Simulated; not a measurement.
Phonon calculation of CdI$_{2}$

CdI$_{2}$ (P-3m1, 3 atoms in the cell), computed with DFT, PBEsol, PAW with the program's default frozen-core files, scalar-relativistic; harmonic phonons by finite displacements, no spin polarisation.

The structure derives from an entry of the Crystallography Open Database. It belongs to a series of runs on one base structure; here: zone-centre phonons by PAW.

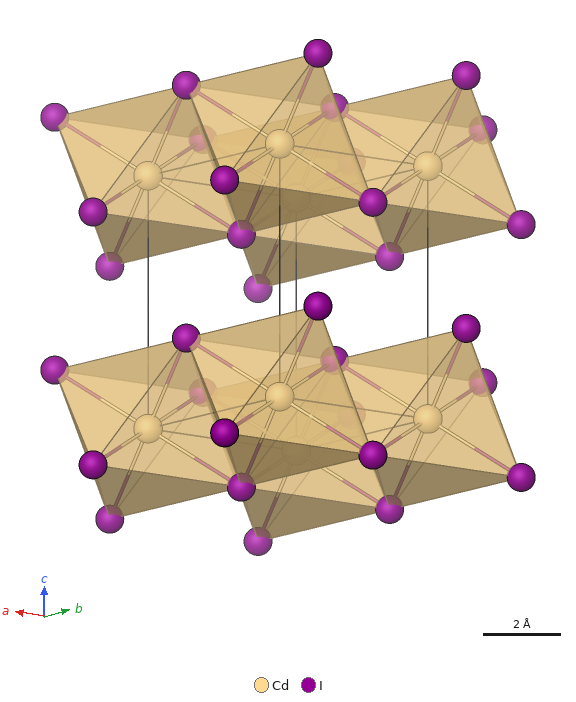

Fig. 1: The input geometry (polyhedral view of the cell of the calculation, seen at an oblique angle; polyhedra are completed across the faces of the cell).

Input:
```yaml
crystal:
  lattice:
    - [4.22060852053, 0.0, 0.0]
    - [-2.11030426027, 3.65515419821, 0.0]
    - [0.0, 0.0, 6.97601226291]
  atoms:
    - { symbol: Cd, position: [0.0, 0.0, 0.0] }
    - { symbol: I, position: [0.333333333333, 0.666666666667, 0.244253873978] }
    - { symbol: I, position: [0.666666666667, 0.333333333333, 0.755746126022] }
kpoints:
  mp_grid: { grid: [6, 6, 4] }
scf:
  occupations: { method: fixed }
hamiltonian:
  xc: pbesol
  pseudopotentials: { kind: paw }
phonons:
  supercell: [1, 1, 1]
```

Run on 1 thread of Intel Xeon (Granite Rapids), 64 GiB of memory available, shared host.

Command:
```bash
dft run input.yaml --threads 1 --pin off --max-ram 3072MiB --backend cpu --events-out ev --progress --plain --runs-dir out
```

The program's output:
```
Engine: dft, x86_64-unknown-linux-gnu
Pseudopotentials: kind: paw
Pseudopotential: Cd, paw, valence charge 20, recommended cutoff 420 eV (normal), Cd.paw
Pseudopotential: I, paw, valence charge 17, recommended cutoff 420 eV (normal), I.paw
Functional definition: PBEsol
  exchange = pbesol_x
  correlation = pbesol_c
Crystal: 3 atoms, lattice volume = 107.619 Å³
Basis set: ecut = 420 eV, 2105 PW (Γ), exchange–correlation on 60×60×96 points (8 copies of the dense FFT grid, shifted against one another)
Bands: 33, of which v1, the nominal top of the filled ones, is band 27 counted from 1 (26 counted from 0)
Symmetry: 12 space group operations
k-points: 24 of 144
Non-local potential: Cd, projectors of the file, l = 0: 3, l = 1: 2, l = 2: 2, l = 3: 1
Non-local potential: I, projectors of the file, l = 0: 2, l = 1: 2, l = 2: 2, l = 3: 2
PAW form: soft (Blöchl's): semilocal exchange-correlation on the pseudo side does not see the compensation charge
PAW frozen core: Cd, regenerated for the run's functional, and the local potential with it (the file was generated under x = pbe(κ = 0.804, μ = 0.2195149727645171), c = pbe(β = 0.06672455060314922))
PAW frozen core: I, regenerated for the run's functional, and the local potential with it (the file was generated under x = pbe(κ = 0.804, μ = 0.2195149727645171), c = pbe(β = 0.06672455060314922))
PAW one-centre angular grid: Cd, 590 points (default); XC on 64 Gauss nodes
PAW one-centre angular grid: I, 590 points (default); XC on 64 Gauss nodes
Initial density: superposition of atomic densities (neutral atoms: chi_scale 0, normalization atom), corrected by the library's trained network
Initial wavefunctions: pseudopotential atomic-orbital guess
Functional: x = pbesol(κ = 0.804, μ = 0.12345679012345678), c = pbesol(β = 0.046)
SCF iter   1: F=—  HF=-23050.329758 eV  |F-HF|=—  |Δ(HF+E_count)|=         —  Δρ=3.17e-3  dr2=1.15e-2  ethr=1.77e-3  ⟨swp⟩=5.2  Hψ=2795  notcnv=0  defer=89
preconditioner: auto → Resta (q_TF=auto, 2.432 Å⁻¹)  ε∞=3.5  [insulator: Δε(μ)=2.308 eV  Ē_g=11.517 eV  n_scr=22 (ndim 8)  ℏωp=18.3 eV  f_vac=0.148  ε∞_Penn≈3.5]
SCF iter   2: F=—  HF=-23050.326392 eV  |F-HF|=—  |Δ(HF+E_count)|=   3.37e-3  Δρ=1.31e-3  dr2=2.65e-3  ethr=2.13e-5  ⟨swp⟩=2.3  Hψ=1330  notcnv=0  defer=94
SCF iter   3: F=—  HF=-23050.326078 eV  |F-HF|=—  |Δ(HF+E_count)|=   3.13e-4  Δρ=3.53e-4  dr2=1.41e-4  ethr=4.92e-6  ⟨swp⟩=2.3  Hψ=1080  notcnv=0  defer=93
SCF iter   4: F=—  HF=-23050.326103 eV  |F-HF|=—  |Δ(HF+E_count)|=   2.45e-5  Δρ=1.52e-4  dr2=2.08e-5  ethr=2.60e-7  ⟨swp⟩=2.0  Hψ=1025  notcnv=0  defer=92
SCF iter   5: F=—  HF=-23050.326119 eV  |F-HF|=—  |Δ(HF+E_count)|=   1.60e-5  Δρ=3.27e-5  dr2=1.60e-6  ethr=3.84e-8  ⟨swp⟩=2.0  Hψ=1050  notcnv=0  defer=86
SCF iter   6: F=—  HF=-23050.326117 eV  |F-HF|=—  |Δ(HF+E_count)|=   2.06e-6  Δρ=9.51e-6  dr2=1.15e-7  ethr=2.95e-9  ⟨swp⟩=2.0  Hψ=1072  notcnv=0  defer=80
SCF iter   7: F=—  HF=-23050.326117 eV  |F-HF|=—  |Δ(HF+E_count)|=   1.41e-7  Δρ=2.03e-6  dr2=7.53e-9  ethr=2.12e-10  ⟨swp⟩=2.0  Hψ=1072  notcnv=0  defer=80
SCF iter   8: F=—  HF=-23050.326117 eV  |F-HF|=—  |Δ(HF+E_count)|=   5.10e-9  Δρ=4.73e-7  dr2=4.86e-10  ethr=1.39e-11  ⟨swp⟩=2.2  Hψ=1121  notcnv=0  defer=80
SCF iter   9: F=-23050.326117 eV  HF=-23050.326117 eV  |F-HF|=7.28e-12  |Δ(HF+E_count)|=  2.36e-10  Δρ=1.48e-7  dr2=3.69e-11  ethr=1.00e-12  ⟨swp⟩=13.5  Hψ=4680  notcnv=0
SCF 1 converged in 9 iterations: F = -23050.326117 eV  dr2 = 3.69e-11
  greatest PAW one-centre occupation: 1.000 electrons in one spin orbital (limit 2), on the Cd atom at site 0 (counted from 0), in its partial waves of l = 0
Symmetry: 2 space group operations
k-points: 47 of 144 (time reversal used)
Initial density: handed on by an earlier stage of this run
Initial wavefunctions: those handed on with the density
iter 1 solved again at ethr=6.02e-8 eV; its pass at ethr=3.10e-3 eV (dr2=3.25e-5 eV) is discarded
SCF iter   1: F=—  HF=-23050.326104 eV  |F-HF|=—  |Δ(HF+E_count)|=         —  Δρ=2.11e-4  dr2=4.03e-5  ethr=6.02e-8  ⟨swp⟩=3.0  Hψ=6680  notcnv=0  defer=185
preconditioner: auto → Resta (q_TF=auto, 2.432 Å⁻¹)  ε∞=3.5  [insulator: Δε(μ)=2.329 eV  Ē_g=11.535 eV  n_scr=22 (ndim 8)  ℏωp=18.3 eV  f_vac=0.145  ε∞_Penn≈3.5]
SCF iter   2: F=—  HF=-23050.326101 eV  |F-HF|=—  |Δ(HF+E_count)|=   2.78e-6  Δρ=8.02e-5  dr2=4.66e-6  ethr=6.02e-8  ⟨swp⟩=2.0  Hψ=1775  notcnv=0  defer=92
SCF iter   3: F=—  HF=-23050.326107 eV  |F-HF|=—  |Δ(HF+E_count)|=   5.89e-6  Δρ=1.84e-5  dr2=1.30e-7  ethr=8.62e-9  ⟨swp⟩=2.1  Hψ=2026  notcnv=0  defer=97
SCF iter   4: F=—  HF=-23050.326107 eV  |F-HF|=—  |Δ(HF+E_count)|=   8.06e-8  Δρ=3.22e-6  dr2=1.26e-8  ethr=2.40e-10  ⟨swp⟩=2.2  Hψ=2182  notcnv=0  defer=97
SCF iter   5: F=—  HF=-23050.326107 eV  |F-HF|=—  |Δ(HF+E_count)|=   2.63e-9  Δρ=8.61e-7  dr2=1.66e-9  ethr=2.33e-11  ⟨swp⟩=2.0  Hψ=2573  notcnv=0  defer=97
SCF iter   6: F=—  HF=-23050.326107 eV  |F-HF|=—  |Δ(HF+E_count)|=  4.73e-10  Δρ=3.96e-7  dr2=1.74e-10  ethr=3.07e-12  ⟨swp⟩=2.0  Hψ=2083  notcnv=0  defer=97
SCF iter   7: F=—  HF=-23050.326107 eV  |F-HF|=—  |Δ(HF+E_count)|=  3.27e-11  Δρ=1.51e-7  dr2=2.13e-11  ethr=1.00e-12  ⟨swp⟩=2.0  Hψ=1777  notcnv=0  defer=97
SCF iter   8: F=-23050.326107 eV  HF=-23050.326107 eV  |F-HF|=7.28e-12  |Δ(HF+E_count)|=  1.09e-11  Δρ=3.72e-8  dr2=1.57e-12  ethr=1.00e-12  ⟨swp⟩=6.0  Hψ=6461  notcnv=0
SCF 2 converged in 8 iterations: F = -23050.326107 eV  dr2 = 1.57e-12
iter 1 solved again at ethr=3.99e-8 eV; its pass at ethr=3.10e-3 eV (dr2=2.15e-5 eV) is discarded
SCF iter   1: F=—  HF=-23050.326101 eV  |F-HF|=—  |Δ(HF+E_count)|=         —  Δρ=9.06e-5  dr2=9.33e-6  ethr=3.99e-8  ⟨swp⟩=3.0  Hψ=6412  notcnv=0  defer=177
preconditioner: auto → Resta (q_TF=auto, 2.432 Å⁻¹)  ε∞=3.5  [insulator: Δε(μ)=2.325 eV  Ē_g=11.534 eV  n_scr=22 (ndim 8)  ℏωp=18.3 eV  f_vac=0.144  ε∞_Penn≈3.5]
SCF iter   2: F=—  HF=-23050.326103 eV  |F-HF|=—  |Δ(HF+E_count)|=   1.42e-6  Δρ=3.63e-5  dr2=1.20e-6  ethr=1.73e-8  ⟨swp⟩=2.0  Hψ=2479  notcnv=0  defer=115
SCF iter   3: F=—  HF=-23050.326110 eV  |F-HF|=—  |Δ(HF+E_count)|=   6.77e-6  Δρ=1.20e-5  dr2=1.15e-7  ethr=2.23e-9  ⟨swp⟩=2.0  Hψ=2479  notcnv=0  defer=94
SCF iter   4: F=—  HF=-23050.326110 eV  |F-HF|=—  |Δ(HF+E_count)|=   1.27e-9  Δρ=2.38e-6  dr2=7.52e-9  ethr=2.13e-10  ⟨swp⟩=2.0  Hψ=2475  notcnv=0  defer=94
SCF iter   5: F=—  HF=-23050.326110 eV  |F-HF|=—  |Δ(HF+E_count)|=  2.66e-10  Δρ=1.02e-6  dr2=1.24e-9  ethr=1.39e-11  ⟨swp⟩=2.0  Hψ=2714  notcnv=0  defer=94
SCF iter   6: F=—  HF=-23050.326110 eV  |F-HF|=—  |Δ(HF+E_count)|=  1.60e-10  Δρ=3.81e-7  dr2=1.46e-10  ethr=2.30e-12  ⟨swp⟩=2.0  Hψ=2714  notcnv=0  defer=94
SCF iter   7: F=—  HF=-23050.326110 eV  |F-HF|=—  |Δ(HF+E_count)|=  9.82e-11  Δρ=9.79e-8  dr2=8.98e-12  ethr=1.00e-12  ⟨swp⟩=2.3  Hψ=1841  notcnv=0  defer=94
SCF iter   8: F=-23050.326110 eV  HF=-23050.326110 eV  |F-HF|=3.64e-12  |Δ(HF+E_count)|=  3.64e-12  Δρ=3.39e-8  dr2=1.01e-12  ethr=1.00e-12  ⟨swp⟩=6.0  Hψ=6275  notcnv=0
SCF 3 converged in 8 iterations: F = -23050.326110 eV  dr2 = 1.01e-12
iter 1 solved again at ethr=1.81e-12 eV; its pass at ethr=3.10e-3 eV (dr2=9.75e-10 eV) is discarded
SCF iter   1: F=—  HF=-23050.326108 eV  |F-HF|=—  |Δ(HF+E_count)|=         —  Δρ=9.96e-7  dr2=5.12e-10  ethr=1.81e-12  ⟨swp⟩=3.4  Hψ=6715  notcnv=0  defer=71
preconditioner: auto → Resta (q_TF=auto, 2.432 Å⁻¹)  ε∞=3.5  [insulator: Δε(μ)=2.330 eV  Ē_g=11.535 eV  n_scr=22 (ndim 8)  ℏωp=18.3 eV  f_vac=0.145  ε∞_Penn≈3.5]
SCF iter   2: F=—  HF=-23050.326111 eV  |F-HF|=—  |Δ(HF+E_count)|=   3.29e-6  Δρ=4.78e-7  dr2=1.12e-10  ethr=1.00e-12  ⟨swp⟩=2.0  Hψ=2761  notcnv=0  defer=71
SCF iter   3: F=—  HF=-23050.326111 eV  |F-HF|=—  |Δ(HF+E_count)|=  5.46e-11  Δρ=1.04e-7  dr2=1.50e-11  ethr=1.00e-12  ⟨swp⟩=1.4  Hψ=1510  notcnv=0  defer=71
SCF iter   4: F=-23050.326111 eV  HF=-23050.326111 eV  |F-HF|=0.00e0  |Δ(HF+E_count)|=  2.55e-11  Δρ=4.19e-8  dr2=2.63e-12  ethr=1.00e-12  ⟨swp⟩=6.0  Hψ=6370  notcnv=0
SCF 4 converged in 4 iterations: F = -23050.326111 eV  dr2 = 2.63e-12
SCF converged after 9 iterations
Free energy (F): -23050.326117 eV
Harris-Foulkes:  -23050.326117 eV  (|F-HF|=7.28e-12)
Internal energy: -23050.326117 eV  (E = F + TS)
E sigma→0 (E₀):  -23050.326117 eV
Fermi energy:    6.056854 eV
--- Per-component energies (eV) ---
  E_band       = -1266.179667
  E_kinetic    = 882.844334
  E_local      = -8545.594619  (includes V_loc(G=0)·N_el)
  E_nonlocal   = -140.291556
  E_hartree    = 4194.047632
  E_xc         = -428.804662
  E_vxc        = -476.562130  (∫ρ·V_xc dr)
  E_paw        = -13487.653827  (= ΣΔE_a)
  E_vpaw       = -1374.671000  (= ΣTr[D̂ρ^β])
  E_aug_tail   = 0.000056  (compensation charges beyond the density's cutoff)
  E_ewald      = -5526.039721
  E_core_change = 1.166244  (= ΣΔE_core)
  E_smearing   = -0.000000  (= −TS)
  E_closure    = 0.000000  (closes the sum)
  Σ components = -23050.326117   (vs F -23050.326117, Δ=0.00e0)
--- Forces (eV/Å), atoms counted from 1 ---
  atom   1  Cd     0.00000000    -0.00000000     0.00000000
  atom   2  I      0.00000000     0.00000000    -0.00055382
  atom   3  I      0.00000000    -0.00000000     0.00055382
  max |Σ_I F_I| component: 2.31e-18 eV/Å
--- Band table (eV; the first three rows and the last of 24) ---
  k-point 0: bands = ["-95.2809", "-56.3847", "-56.3847", "-56.3792", "-37.7286", "-37.7286", "-37.7285", "-37.7285", "-37.7153", "-37.7153", "-37.7148", "-37.7148", "-37.7097", "-37.7094", "-6.1458", "-5.4502", "-1.5177", "-1.5177", "-1.3963", "-1.3036", "-1.3036", "2.2599", "5.7370", "5.7370", "5.8158", "5.9401", "5.9401", "8.5051", "10.4027", "12.3396", "12.3396", "14.1932", "15.0117"]
  k-point 1: bands = ["-95.2809", "-56.3847", "-56.3847", "-56.3792", "-37.7286", "-37.7286", "-37.7285", "-37.7285", "-37.7153", "-37.7153", "-37.7149", "-37.7149", "-37.7096", "-37.7094", "-6.0879", "-5.5296", "-1.5176", "-1.5176", "-1.3909", "-1.3036", "-1.3036", "2.5305", "5.1503", "5.6797", "5.6797", "6.0072", "6.0072", "9.0925", "10.4317", "12.2503", "12.2503", "14.1694", "14.3596"]
  k-point 2: bands = ["-95.2809", "-56.3847", "-56.3847", "-56.3792", "-37.7286", "-37.7286", "-37.7286", "-37.7286", "-37.7152", "-37.7152", "-37.7150", "-37.7150", "-37.7095", "-37.7095", "-6.0080", "-5.6306", "-1.5174", "-1.5174", "-1.3858", "-1.3036", "-1.3036", "2.9313", "4.4667", "5.6398", "5.6398", "6.0569", "6.0569", "9.6122", "10.4350", "12.1675", "12.1675", "13.8914", "14.1343"]
  k-point 23: bands = ["-95.2809", "-56.3849", "-56.3849", "-56.3792", "-37.7282", "-37.7281", "-37.7281", "-37.7281", "-37.7154", "-37.7152", "-37.7152", "-37.7151", "-37.7091", "-37.7091", "-5.3929", "-5.3929", "-1.3436", "-1.3436", "-1.2747", "-1.2583", "-1.2583", "2.2584", "3.3581", "3.3581", "3.7233", "5.7219", "5.7219", "9.4899", "11.5117", "11.5117", "13.0648", "13.8933", "14.9720"]
--- Phonons: 3 displaced members + reference (amplitude 0.0025 Å, Σ member SCF iterations 20) ---
  symmetry images taken by strict's conditions (phonons.symmetry_images: auto; settled by no image being taken that strict refuses)
  ASR residual: 1.404e-4 → 0.000e0 eV/Å²; symmetrization residual: 6.737e-5 eV/Å²
  largest component of a force at the reference: 5.5e-4 eV/Å
  ASR residual per site (eV/Å²): 1.40e-4 5.19e-5 5.19e-5
  Γ frequencies (cm⁻¹): 0.00 0.00 0.00 54.42 54.42 85.19 85.19 106.11 134.31
  density of states and harmonic sums: on the 17×17×9 q-mesh, interpolated from the force constants of a 1×1×1 supercell (no non-analytic term)
  largest difference from the sums on the solved wave vectors: F 7.62e-1 eV, S 1.02e-3 and C_V 2.58e-4 eV/K
  zero-point energy: 0.038356 eV/cell   skipped modes (ω ≤ 0): 15, of them read as no rigid motion or as one in doubt: 12 (9.227e-3 modes/cell left out, lowest 0.00 cm⁻¹)   left out of the sums: 1.15e-3 of the cell's modes: C_V's classical limit lies that fraction below 3 k_B per atom; for a crystal, a wire or a layer, F and S can be off by more, and a phonons.interpolated_qmesh denser along its periods is the remedy for the sampling
```

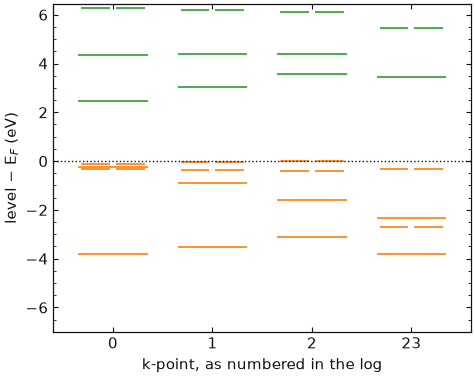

Fig. 2: Kohn–Sham levels near the Fermi level (dotted) at the few k-points that the log prints; levels within 0.02 eV of each other stand side by side. Among these points the highest filled and lowest empty levels are 2.45 eV apart; the gap on the full mesh, 2.33 eV, has an edge at a point that isn't printed.

Key numbers:

- outcome: converged
- space group (tolerance 0.01 Å): P-3m1 (164)
- electrons treated: 54
- free energy: −23050.3261 eV
- Fermi energy: 6.057 eV
- gap on the k-point mesh: 2.33 eV
- largest force (length of the vector): 0.001 eV/Å
- wall time: 17 s
- peak memory: 0.49 GiB
